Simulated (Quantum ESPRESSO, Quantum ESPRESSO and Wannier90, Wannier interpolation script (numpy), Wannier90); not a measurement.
# Rh: spin Hall conductivity from Wannier functions

How well does Rh turn a charge current into a spin current?

Program: Quantum ESPRESSO and Wannier90. Level of theory: PBE, plane waves, spinors with spin–orbit coupling; Wannier interpolation. Results are calculated unless marked as measured.

The database entry behind the starting cell differs from later determinations by our own check (an axis about 0.2 % short against later determinations), so it need not match the best structure at ambient conditions.

## 1. Starting point

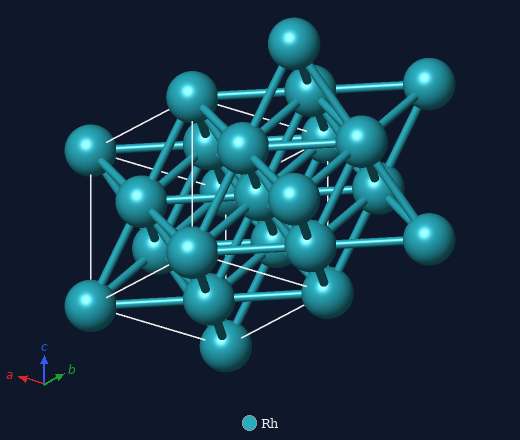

Start, viewed from a free direction; rhodium blue. 1×2×1 cells are drawn. This picture shows the conventional cell, with its axes. Some periodic images of atoms are drawn too.

The cell is taken from the Crystallography Open Database. 

## 2. SCF on spinors

A spin Hall current needs spin–orbit coupling here, so the states are spinors from the start. The run fixes the density and the energy scale for the windows of the Wannier step.

scf.in reads:

```
&control
  calculation = 'scf', prefix = 'w', outdir = './tmp', pseudo_dir = './pseudo'
/
&system
  ibrav = 0, nat = 1, ntyp = 1
  ecutwfc = 75
  occupations = 'smearing', smearing = 'fd', degauss = 0.003675
  nbnd = 29
  noncolin = .true., lspinorb = .true.
/
&electrons
  conv_thr = 1e-09, mixing_beta = 0.4, mixing_mode = 'plain', electron_maxstep = 100
/
CELL_PARAMETERS angstrom
 0.00000000 1.89785000 1.89785000
 1.89785000 0.00000000 1.89785000
 1.89785000 1.89785000 0.00000000
ATOMIC_SPECIES
 Rh 1.0 Rh.upf
ATOMIC_POSITIONS crystal
 Rh 0.00000000 0.00000000 0.00000000
K_POINTS automatic
 9 9 9 0 0 0
```

Launch:

```
$ OMP_NUM_THREADS=1 mpirun -n 4 pw.x -nk 4 -in scf.in > scf.out
```

What it wrote:

```text
[excerpt: banner, timings and solver notes left out]
Program PWSCF v.7.5 starts
     bravais-lattice index     =            0
     lattice parameter (alat)  =       5.0720  a.u.
     unit-cell volume          =      92.2597 (a.u.)^3
     number of atoms/cell      =            1
     number of atomic types    =            1
     number of electrons       =        17.00
     number of Kohn-Sham states=           29
     kinetic-energy cutoff     =      75.0000  Ry
     charge density cutoff     =     300.0000  Ry
     scf convergence threshold =      1.0E-09
     mixing beta               =       0.4000
     number of iterations used =            8  plain     mixing
     Exchange-correlation= PBE
                           (   1   4   3   4   0   0   0)
     Non magnetic calculation with spin-orbit
     celldm(1)=   5.071959  celldm(2)=   0.000000  celldm(3)=   0.000000
     celldm(4)=   0.000000  celldm(5)=   0.000000  celldm(6)=   0.000000
     crystal axes: (cart. coord. in units of alat)
               a(1) = (   0.000000   0.707107   0.707107 )
               a(2) = (   0.707107   0.000000   0.707107 )
               a(3) = (   0.707107   0.707107   0.000000 )
     reciprocal axes: (cart. coord. in units 2 pi/alat)
               b(1) = ( -0.707107  0.707107  0.707107 )
               b(2) = (  0.707107 -0.707107  0.707107 )
               b(3) = (  0.707107  0.707107 -0.707107 )
     PseudoPot. # 1 for Rh read from file:
     ./pseudo/Rh.upf
     Pseudo is Norm-conserving + core correction, Zval = 17.0
     Generated using ONCVPSP code by D. R. Hamann
     atomic species   valence    mass     pseudopotential
     Rh               17.00     1.00000     Rh( 1.00)
     48 Sym. Ops., with inversion, found
   Cartesian axes
     site n.     atom                  positions (alat units)
         1        Rh     tau(   1) = (   0.0000000   0.0000000   0.0000000  )
     number of k points=    35  Fermi-Dirac smearing, width (Ry)=  0.0037
                       cart. coord. in units 2pi/alat
        k(    1) = (   0.0000000   0.0000000   0.0000000), wk =   0.0013717
        k(    2) = (   0.0785674   0.0785674  -0.0785674), wk =   0.0109739
        k(    3) = (   0.1571348   0.1571348  -0.1571348), wk =   0.0109739
        k(    4) = (   0.2357023   0.2357023  -0.2357023), wk =   0.0109739
        k(    5) = (   0.3142697   0.3142697  -0.3142697), wk =   0.0109739
        k(    6) = (   0.1571348   0.0000000  -0.0000000), wk =   0.0082305
        k(    7) = (   0.2357023   0.0785674  -0.0785674), wk =   0.0329218
        k(    8) = (   0.3142697   0.1571348  -0.1571348), wk =   0.0329218
[... cut ...]
    23.1852  23.1852  29.8420  29.8420  31.7940  31.7940  36.4309  36.4309
    39.0662  39.0662  45.1775  45.1775  49.8948
          k =-0.0000-0.3143 0.4714 (  1019 PWs)   bands (ev):
   -55.9121 -55.9121 -26.5654 -26.5654 -22.7873 -22.7873 -22.5376 -22.5376
    18.5856  18.5856  18.7262  18.7262  18.8076  18.8076  21.5078  21.5078
    22.4624  22.4624  27.2536  27.2536  35.5314  35.5314  35.7171  35.7171
    40.4527  40.4527  46.2406  46.2406  47.9178
          k =-0.0786-0.5500 0.7071 (  1017 PWs)   bands (ev):
   -55.8937 -55.8937 -26.6059 -26.6059 -22.8378 -22.8378 -22.5870 -22.5870
    16.9973  16.9973  17.3338  17.3338  21.5299  21.5299  22.8056  22.8056
    23.6561  23.6561  27.7729  27.7729  35.3253  35.3253  35.8292  35.8292
    36.3893  36.3893  46.3815  46.3816  48.1130
          k =-0.0000-0.4714 0.6285 (  1008 PWs)   bands (ev):
   -55.8905 -55.8905 -26.6111 -26.6111 -22.8277 -22.8277 -22.6194 -22.6194
    17.3705  17.3705  17.9435  17.9435  20.5109  20.5109  22.1049  22.1049
    23.6421  23.6421  30.5028  30.5028  32.6903  32.6903  34.9113  34.9113
    37.1885  37.1885  46.0947  46.0947  51.2778
          k =-0.0786-0.3928 0.7071 (  1022 PWs)   bands (ev):
   -55.8922 -55.8922 -26.6072 -26.6072 -22.8098 -22.8098 -22.6322 -22.6322
    17.8148  17.8148  18.5806  18.5806  19.3658  19.3658  21.7348  21.7348
    23.6421  23.6421  30.5809  30.5809  33.5694  33.5694  34.7197  34.7197
    36.4559  36.4559  48.1499  48.1499  48.5635
     the Fermi energy is    22.7923 ev
!    total energy              =    -234.56124227 Ry
     estimated scf accuracy    <          5.5E-10 Ry
     smearing contrib. (-TS)   =      -0.00059025 Ry
     internal energy E=F+TS    =    -234.56065202 Ry
     The total energy is F=E-TS. E is the sum of the following terms:
     one-electron contribution =     -49.56277098 Ry
     hartree contribution      =      37.59354971 Ry
     xc contribution           =     -37.86315727 Ry
     ewald contribution        =    -184.72827348 Ry
     convergence has been achieved in   8 iterations
     XML data file, charge density, pseudopotentials, collected wavefunctions
     Called by init_run:
     Called by electrons:
     Called by c_bands:
     Called by *egterg:
     Called by h_psi:
                                        0.00s GPU  (     307 calls)
     General routines
     Parallel routines
=------------------------------------------------------------------------------=
   JOB DONE.
=------------------------------------------------------------------------------=
=------------------------------------------------------------------------------=
   JOB DONE.
=------------------------------------------------------------------------------=
```

Run time: 14 s. Hardware: 4 MPI ranks of Arm Neoverse N1, shared host; 57 s of CPU time.

Read from the output:

```yaml
fermi_energy: 22.79 eV
```

The run, held to time reversal, converged; its Fermi energy lies at 22.79 eV on this program's zero.

## 3. Reference path

A path that lies mostly off the mesh serves as the test of the interpolation.

bands.in reads:

```
&control
  calculation = 'bands', prefix = 'w', outdir = './tmp', pseudo_dir = './pseudo', verbosity = 'low'
/
&system
  ibrav = 0, nat = 1, ntyp = 1
  ecutwfc = 75
  occupations = 'smearing', smearing = 'fd', degauss = 0.003675
  nbnd = 29
  noncolin = .true., lspinorb = .true.
/
&electrons
  conv_thr = 1e-09, mixing_beta = 0.4, mixing_mode = 'plain', electron_maxstep = 100, diago_full_acc = .true.
/
CELL_PARAMETERS angstrom
 0.00000000 1.89785000 1.89785000
 1.89785000 0.00000000 1.89785000
 1.89785000 1.89785000 0.00000000
ATOMIC_SPECIES
 Rh 1.0 Rh.upf
ATOMIC_POSITIONS crystal
 Rh 0.00000000 0.00000000 0.00000000
K_POINTS crystal_b
6
 0.00000000 0.00000000 0.00000000 10
 0.50000000 0.00000000 0.50000000 10
 0.62500000 0.25000000 0.62500000 10
 0.37500000 0.37500000 0.75000000 10
 0.00000000 0.00000000 0.00000000 10
 0.50000000 0.50000000 0.50000000 10
```

Launch:

```
$ OMP_NUM_THREADS=1 mpirun -n 4 pw.x -nk 4 -in bands.in > bands.out
```

What it wrote:

```text
[excerpt: banner, timings and solver notes left out]
[banner, memory and clock lines left out]
     bravais-lattice index     =            0
     lattice parameter (alat)  =       5.0720  a.u.
     unit-cell volume          =      92.2597 (a.u.)^3
     number of atoms/cell      =            1
     number of atomic types    =            1
     number of electrons       =        17.00
     number of Kohn-Sham states=           29
     kinetic-energy cutoff     =      75.0000  Ry
     charge density cutoff     =     300.0000  Ry
     Exchange-correlation= PBE
[...]
23.2791  23.2791  23.4218  23.4218  32.0338  32.0338  38.5970  38.5970
    44.3181  44.3181  44.7053  44.7053  51.2800
          k = 0.3536 0.3536 0.3536 (  1008 PWs)   bands (ev):
   -55.9279 -55.9279 -26.5451 -26.5451 -22.8296 -22.8296 -22.3842 -22.3842
    16.6685  16.6685  19.5058  19.5058  19.7878  19.7878  23.3384  23.3384
    23.5090  23.5090  23.5516  23.5516  31.5518  31.5518  38.4812  38.4812
    44.0944  44.0944  44.4826  44.4826  51.4665
     XML data file, pseudopotentials, collected wavefunctions
                                        0.00s GPU  (     439 calls)
                                        0.00s GPU  (     439 calls)
```

It took 14 s on 4 MPI ranks; 57 s of CPU time.

## 4. States on the Wannier mesh

This interface needs every point of a uniform mesh, without symmetry, and many empty states for the outer window.

nscf.in reads:

```
&control
  calculation = 'nscf', prefix = 'w', outdir = './tmp', pseudo_dir = './pseudo', verbosity = 'low'
/
&system
  ibrav = 0, nat = 1, ntyp = 1
  ecutwfc = 75
  occupations = 'smearing', smearing = 'fd', degauss = 0.003675
  nbnd = 46
  noncolin = .true., lspinorb = .true.
  nosym = .true., noinv = .true.
/
&electrons
  conv_thr = 1e-09, mixing_beta = 0.4, mixing_mode = 'plain', electron_maxstep = 100, diago_full_acc = .true.
/
CELL_PARAMETERS angstrom
 0.00000000 1.89785000 1.89785000
 1.89785000 0.00000000 1.89785000
 1.89785000 1.89785000 0.00000000
ATOMIC_SPECIES
 Rh 1.0 Rh.upf
ATOMIC_POSITIONS crystal
 Rh 0.00000000 0.00000000 0.00000000
K_POINTS crystal
216
 0.0000000000 0.0000000000 0.0000000000 0.00462963
 0.0000000000 0.0000000000 0.1666666667 0.00462963
 0.0000000000 0.0000000000 0.3333333333 0.00462963
 ... (the rest of the uniform mesh)
```

Launch:

```
$ OMP_NUM_THREADS=1 mpirun -n 4 pw.x -nk 4 -in nscf.in > nscf.out
```

What it wrote:

```text
[excerpt: banner, timings and solver notes left out]
[banner, memory and clock lines left out]
     bravais-lattice index     =            0
     lattice parameter (alat)  =       5.0720  a.u.
     unit-cell volume          =      92.2597 (a.u.)^3
     number of atoms/cell      =            1
     number of atomic types    =            1
     number of electrons       =        17.00
     number of Kohn-Sham states=           46
     kinetic-energy cutoff     =      75.0000  Ry
     charge density cutoff     =     300.0000  Ry
[...]
Dense  grid:     7991 G-vectors     FFT dimensions: (  27,  27,  27)
     The potential is recalculated from file :
     ./tmp/w.save/charge-density
     Starting wfcs are   20 randomized atomic wfcs +   26 random wfcs
     Band Structure Calculation
     End of band structure calculation
     Number of k-points >= 100: set verbosity='high' to print the bands.
     the Fermi energy is    22.6702 ev
     (compare with:    22.7923 eV, computed in scf)
     XML data file, pseudopotentials, collected wavefunctions
                                        0.00s GPU  (    1710 calls)
                                        0.00s GPU  (    1710 calls)
```

Wall time 1.8 min (4 MPI ranks).

## 5. Overlaps, projections and spin matrices

Overlaps between neighbouring points give spreads and the position operator; the spin matrices serve the spin current.

pw2wan.in reads:

```
&inputpp
  outdir = './tmp', prefix = 'w', seedname = 'w'
  write_mmn = .true., write_amn = .true., write_spn = .true., spn_formatted = .true.
/
```

Launch:

```
$ OMP_NUM_THREADS=1 mpirun -n 4 pw2wannier90.x -in pw2wan.in > pw2wannier90.out
```

What it wrote:

```text
[excerpt: banner, timings and solver notes left out]
[banner, memory and clock lines left out]
     Reading nscf_save data
     ./tmp/w.save/
     IMPORTANT: XC functional enforced from input :
     Exchange-correlation= PBE
                           (   1   4   3   4   0   0   0)
     Any further DFT definition will be discarded
     Please, verify this is what you really want
     Reading collected, re-writing distributed wavefunctions
      Spin CASE ( non-collinear )
  Wannier mode is: standalone
  -----------------
  *** Reading nnkp
  -----------------
[...]
0.000000    0.000000    0.000000  1  1  1    1.000000
[... cut ...]
  *** Compute  A projections
  Number of local k points =      216
  AMN calculated
  ---------------
  *** Compute  M
  ---------------
  Number of local k points =      216
  MMN calculated
  ------------------
  *** Compute  Spin
  ------------------
  Number of local k points =      216
  SPIN calculated
  *** Orbital terms are not computed
  *** SHC terms are not computed
  ----------------
  *** Write bands
  ----------------
  *** Plot info is not printed
  *** Parity info is not printed
  ------------
  *** Stop pp
  ------------
     Internal routines:
     Internal routines:
```

It took 31 s on 4 MPI ranks.

## 6. Subspace and localisation

Wannier90 first disentangles the subspace, then fixes the gauge.

w.win reads:

```
num_wann = 18
num_bands = 38
exclude_bands = 1-8
dis_win_max = 65.16
dis_froz_max = 25.79
dis_num_iter = 200
dis_conv_tol = 1e-7
dis_mix_ratio = 0.8
num_iter = 200
conv_tol = 1e-6
conv_window = 4
num_print_cycles = 50
guiding_centres = true
spinors = true
spn_formatted = true
write_u_matrices = true
begin projections
f=0.000000,0.000000,0.000000:s;p;d
end projections
begin unit_cell_cart
ang
 0.00000000 1.89785000 1.89785000
 1.89785000 0.00000000 1.89785000
 1.89785000 1.89785000 0.00000000
end unit_cell_cart
begin atoms_frac
Rh 0.00000000 0.00000000 0.00000000
end atoms_frac
mp_grid = 6 6 6
begin kpoints
 0.0000000000 0.0000000000 0.0000000000
 0.0000000000 0.0000000000 0.1666666667
 0.0000000000 0.0000000000 0.3333333333
 ... (the rest of the uniform mesh)
end kpoints
```

Launch:

```
$ OMP_NUM_THREADS=1 mpirun -n 4 wannier90.x w > wannier90.out
```

What it wrote:

```text
[excerpt: banners, tables of k-points and intermediate centres left out]
                                    SYSTEM
                                    ------
                              Lattice Vectors (Ang)
                    a_1     0.000000   1.897850   1.897850
                    a_2     1.897850   0.000000   1.897850
                    a_3     1.897850   1.897850   0.000000
                   Unit Cell Volume:      13.67148  (Ang^3)
                        Reciprocal-Space Vectors (Ang^-1)
                    b_1    -1.655343   1.655343   1.655343
                    b_2     1.655343  -1.655343   1.655343
                    b_3     1.655343   1.655343  -1.655343
 *----------------------------------------------------------------------------*
 |   Site       Fractional Coordinate          Cartesian Coordinate (Ang)     |
 +----------------------------------------------------------------------------+
 | rh   1   0.00000   0.00000   0.00000   |    0.00000   0.00000   0.00000    |
 *----------------------------------------------------------------------------*
                                ------------
                                K-POINT GRID
                                ------------
             Grid size =  6 x  6 x  6      Total points =  216
 *---------------------------------- MAIN ------------------------------------*
 |  Number of Wannier Functions               :                18             |
 |  Number of Objective Wannier Functions     :                18             |
 |  Number of input Bloch states              :                38             |
 |  Output verbosity (1=low, 5=high)          :                 1             |
[... cut ...]
[... further iterations ...]
             <<<      Delta < 1.000E-07  over  3 iterations     >>>
             <<< Disentanglement convergence criteria satisfied >>>
        Final Omega_I    14.15919633 (Ang^2)
 +----------------------------------------------------------------------------+
 Writing checkpoint file w.chk... done
 *------------------------------- WANNIERISE ---------------------------------*
[... further iterations ...]
 +--------------------------------------------------------------------+<-- CONV
 Initial State
      0     0.250E+02     0.0000000000       24.9570055026       2.08  <-- CONV
      1    -0.180E+01     0.3871932783       23.1615486533       2.12  <-- CONV
             <<<     Delta < 1.000E-06  over  4 iterations     >>>
             <<< Wannierisation convergence criteria satisfied >>>
 Final State
  WF centre and spread    1  (  0.000000,  0.000000, -0.000000 )     1.70418701
  WF centre and spread    2  (  0.000000,  0.000000,  0.000000 )     1.70418701
  WF centre and spread    3  ( -0.000000, -0.000000,  0.000000 )     2.10092840
  WF centre and spread    4  (  0.000000,  0.000000, -0.000000 )     2.10092840
  WF centre and spread    5  ( -0.000000,  0.000000,  0.000000 )     2.10097842
  WF centre and spread    6  ( -0.000000, -0.000000,  0.000000 )     2.10097842
  WF centre and spread    7  (  0.000000, -0.000000, -0.000000 )     2.10097842
  WF centre and spread    8  (  0.000000, -0.000000, -0.000000 )     2.10097842
  WF centre and spread    9  (  0.000000,  0.000000, -0.000000 )     0.71090957
  WF centre and spread   10  (  0.000000,  0.000000,  0.000000 )     0.71090957
  WF centre and spread   11  ( -0.000000, -0.000000,  0.000000 )     0.70346389
  WF centre and spread   12  ( -0.000000,  0.000000, -0.000000 )     0.70346389
  WF centre and spread   13  (  0.000000,  0.000000,  0.000000 )     0.70346389
  WF centre and spread   14  (  0.000000, -0.000000,  0.000000 )     0.70346389
  WF centre and spread   15  (  0.000000,  0.000000, -0.000000 )     0.71090915
  WF centre and spread   16  (  0.000000,  0.000000, -0.000000 )     0.71090915
  WF centre and spread   17  ( -0.000000, -0.000000, -0.000000 )     0.70346409
  WF centre and spread   18  ( -0.000000,  0.000000,  0.000000 )     0.70346409
  Sum of centres and spreads ( -0.000000, -0.000000, -0.000000 )    23.07856566
         Spreads (Ang^2)       Omega I      =    14.159196332
        ================       Omega D      =     0.000830842
                               Omega OD     =     8.918538481
    Final Spread (Ang^2)       Omega Total  =    23.078565655
 Writing checkpoint file w.chk... done
 *---------------------------------------------------------------------------*
 |                               PLOTTING                                    |
 *---------------------------------------------------------------------------*
 *===========================================================================*
 *===========================================================================*
 All done: wannier90 exiting
```

This step gave:

```yaml
gauge_invariant_spread: 14.16 Å²
diagonal_spread: 8.31e-4 Å²
off_diagonal_spread: 8.919 Å²
total_spread: 23.08 Å²
```

(Part 1 of 3 ends here.)

[Logs and program files are shortened in this print: banners, set-up blocks, solver, clock and traceback lines can be left out without a mark of their own.]

[Logs are printed without paths, hosts, clocks, repeated set-up lines and the standing remarks that a program may print on its own settings, such as how far it seeks lower states.]

[Hosts, paths, dates, database ids (printed as entryN), source tags and the programs' standing remarks are cut or masked in the printed files.]

[Where a cell is said to come from a database of computed structures, the database is the Materials Project.]

[Lattice constants of own cells that a recipe calls measured were typed without a cited source.]
